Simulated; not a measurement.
# Single-point calculation, with input and output: Nb

System: Nb (Im-3m, 1 atom in the cell).
Method: DFT PBE, scalar-relativistic, plane waves, PAW, no spin polarisation.

The structure derives from a Materials Project entry. It belongs to a series of runs on one base structure; here: input drawn at random. Figures and captions count atoms from 1; the log counts them from 0 in places.

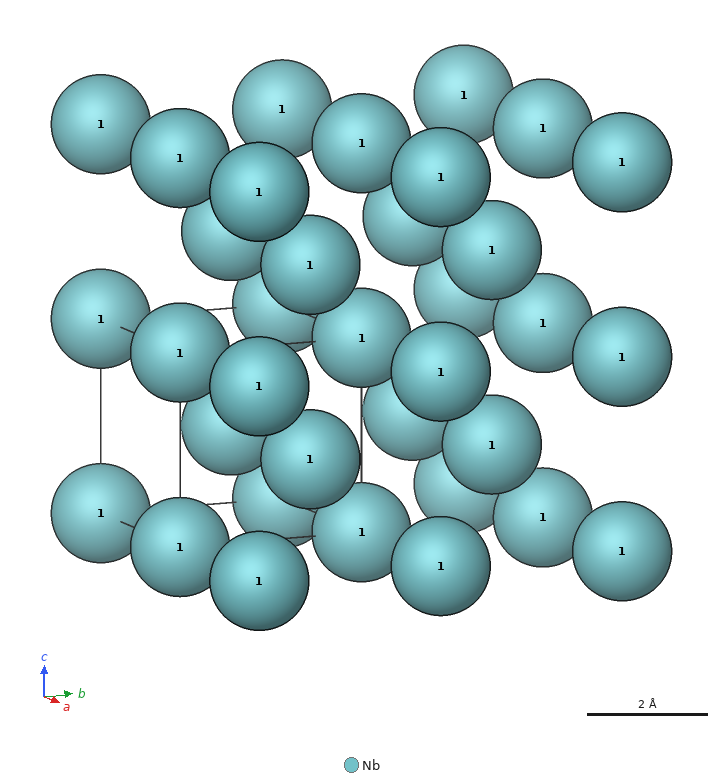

Fig. 1: The structure (spheres-only view of the cell 2 times as large as that of the calculation, set on its symmetry axes, repeated 2 × 2 × 2, seen slightly off an axis; atoms are numbered from 1 in the order of the input).

Input file:
```yaml
crystal:
  lattice:
    - [-1.6588161896, 1.6588161896, 1.6588161896]
    - [1.6588161896, -1.6588161896, 1.6588161896]
    - [1.6588161896, 1.6588161896, -1.6588161896]
  atoms:
    - { symbol: Nb, position: [0.0, 0.0, 0.0] }
basis:
  ecutwfc: 420
  precision: f64
kpoints:
  mp_grid: { grid: [10, 10, 10] }
hamiltonian:
  xc: pbe
scf:
  occupations: { method: gaussian, width: 0.1 }
output:
  forces: true
  stress: true
  eigenvalues: true
```

Launched with:
```bash
dft run input.yaml --threads 1 --pin off --max-ram 1331MiB --backend cpu --events-out ev --progress --plain --runs-dir out
```

Log:
```
Engine: dft, x86_64-unknown-linux-gnu
Pseudopotentials: kind: paw
Pseudopotential: Nb, paw, valence charge 13, recommended cutoff 420 eV (normal), Nb.paw
Functional definition: PBE
  parameter kappa = 0.804
  parameter beta = 0.06672455060314922
  exchange = pbe_x(kappa = kappa, mu = beta*pi^2/3)
  correlation = pbe_c(beta = beta)
Crystal: 1 atoms, lattice volume = 18.258 Å³
Basis set: ecut = 420 eV, 369 PW (Γ), exchange–correlation on 40×40×40 points (8 copies of the dense FFT grid, shifted against one another)
Bands: 11, of which v1, the nominal top of the filled ones, is band 7 counted from 1 (6 counted from 0)
Symmetry: 48 space group operations
Space group: Im-3m (ITA 229), of the structure as read, at distance tolerance 2.6e-5 Å
k-points: 47 of 1000
Non-local potential: Nb, projectors of the file, l = 0: 3, l = 1: 2, l = 2: 2, l = 3: 1
PAW form: soft (Blöchl's): semilocal exchange-correlation on the pseudo side does not see the compensation charge
PAW one-centre angular grid: Nb, 590 points (default); XC on 64 Gauss nodes
Initial density: superposition of atomic densities (neutral atoms: chi_scale 0, normalization atom), corrected by the library's trained network
Initial wavefunctions: pseudopotential atomic-orbital guess
Functional: x = pbe(κ = 0.804, μ = 0.2195149727645171), c = pbe(β = 0.06672455060314922)
SCF iter   1: F=—  HF=-4552.264361 eV  |F-HF|=—  |Δ(HF+E_count)|=         —  Δρ=3.27e-3  dr2=1.49e-3  ethr=1.77e-3  ⟨swp⟩=4.9  Hψ=2947  notcnv=0
preconditioner: auto → none  [metal: Δε(μ)=0.066 eV  Ē_g=7.506 eV  σ=0.100 eV  W_gap=0.36  n_scr=0 (ndim 8)  ℏωp=19.4 eV  f_vac=0.000  D(μ)=1.74/eV (n_scr^D=18)]
SCF iter   2: F=—  HF=-4552.264175 eV  |F-HF|=—  |Δ(HF+E_count)|=   1.86e-4  Δρ=1.35e-3  dr2=1.60e-4  ethr=1.15e-5  ⟨swp⟩=2.3  Hψ=1089  notcnv=0
SCF iter   3: F=—  HF=-4552.264193 eV  |F-HF|=—  |Δ(HF+E_count)|=   1.73e-5  Δρ=4.09e-4  dr2=1.65e-5  ethr=1.23e-6  ⟨swp⟩=1.0  Hψ=503  notcnv=0
iter 4 did not close the SCF: its close was put off for the readings that it lacked (scf_convergence_deferred on its scf_iter line)
SCF iter   4: F=-4552.264195 eV  HF=-4552.264195 eV  |F-HF|=8.24e-9  |Δ(HF+E_count)|=   2.15e-6  Δρ=3.20e-5  dr2=4.80e-8  ethr=1.27e-7  ⟨swp⟩=1.0  Hψ=507  notcnv=0
iter 5 did not close the SCF: its close was put off for the readings that it lacked (scf_convergence_deferred on its scf_iter line)
SCF iter   5: F=-4552.264195 eV  HF=-4552.264195 eV  |F-HF|=5.71e-10  |Δ(HF+E_count)|=   3.22e-8  Δρ=4.05e-6  dr2=1.15e-9  ethr=3.69e-10  ⟨swp⟩=2.1  Hψ=803  notcnv=0
SCF iter   6: F=-4552.264195 eV  HF=-4552.264195 eV  |F-HF|=1.55e-11  |Δ(HF+E_count)|=  3.67e-10  Δρ=8.26e-7  dr2=2.87e-11  ethr=8.85e-12  ⟨swp⟩=2.1  Hψ=1662  notcnv=0
SCF 1 converged in 6 iterations: F = -4552.264195 eV  dr2 = 2.87e-11
  greatest PAW one-centre occupation: 0.998 electrons in one spin orbital (limit 2), on the Nb atom at site 0 (counted from 0), in its partial waves of l = 0
SCF converged after 6 iterations
Free energy (F): -4552.264195 eV
Harris-Foulkes:  -4552.264195 eV  (|F-HF|=1.55e-11)
Internal energy: -4552.255465 eV  (E = F + TS)
E sigma→0 (E₀):  -4552.259830 eV
Entropy (-TS):   -0.008730 eV (-8.730 meV/atom)
Fermi energy:    17.521248 eV
--- Per-component energies (eV) ---
  E_band       = -70.941594
  E_kinetic    = 394.761712
  E_local      = -701.445472  (includes V_loc(G=0)·N_el)
  E_nonlocal   = 119.862427
  E_hartree    = 218.250560
  E_xc         = -175.566338
  E_vxc        = -212.986258  (∫ρ·V_xc dr)
  E_paw        = -3073.398374  (= ΣΔE_a)
  E_vpaw       = -107.635109  (= ΣTr[D̂ρ^β])
  E_aug_tail   = 0.000006  (compensation charges beyond the density's cutoff)
  E_ewald      = -1334.719985
  E_smearing   = -0.008730  (= −TS)
  E_closure    = 0.000000  (closes the sum)
  Σ components = -4552.264195   (vs F -4552.264195, Δ=0.00e0)
--- Forces (eV/Å), atoms counted from 1 ---
  atom   1  Nb    -0.00000000    -0.00000000     0.00000000
  max |Σ_I F_I| component: 7.19e-33 eV/Å
--- Stress (GPa, compression-positive) ---
       -0.841040      -0.000000       0.000000
       -0.000000      -0.841040       0.000000
        0.000000       0.000000      -0.841040
  P = ⅓ Tr σ = -0.8410 GPa (-8.410 kbar)
--- Band table (eV; the first three rows and the last of 47) ---
  k-point 0: bands = ["-36.8480", "-12.1893", "-12.1893", "-12.1893", "11.6146", "17.8703", "17.8703", "17.8703", "20.7350", "20.7350", "31.5980"]
  k-point 1: bands = ["-36.8261", "-12.3226", "-12.2300", "-12.1903", "12.0126", "17.6299", "17.7992", "18.2566", "20.4068", "20.7396", "31.8997"]
  k-point 2: bands = ["-36.7684", "-12.6618", "-12.3352", "-12.1932", "13.0136", "17.0656", "17.4951", "19.3668", "20.1398", "20.8047", "32.1255"]
  k-point 46: bands = ["-36.4501", "-13.0822", "-13.0822", "-13.0822", "13.8542", "13.8542", "23.0158", "23.0158", "23.0158", "26.4543", "26.4543"]
```

Key numbers:

- outcome: converged
- space group (tolerance 0.01 Å): Im-3m (229)
- electrons treated: 13
- free energy: −4552.2642 eV
- Fermi energy: 17.521 eV
- gap on the k-point mesh: none (metallic)
- pressure: −0.84 GPa
- largest force (length of the vector): under 0.001 eV/Å
- hardware: 1 thread of an x86-64 CPU, shared host
- wall time: 1.4 s
- peak memory: 0.28 GiB
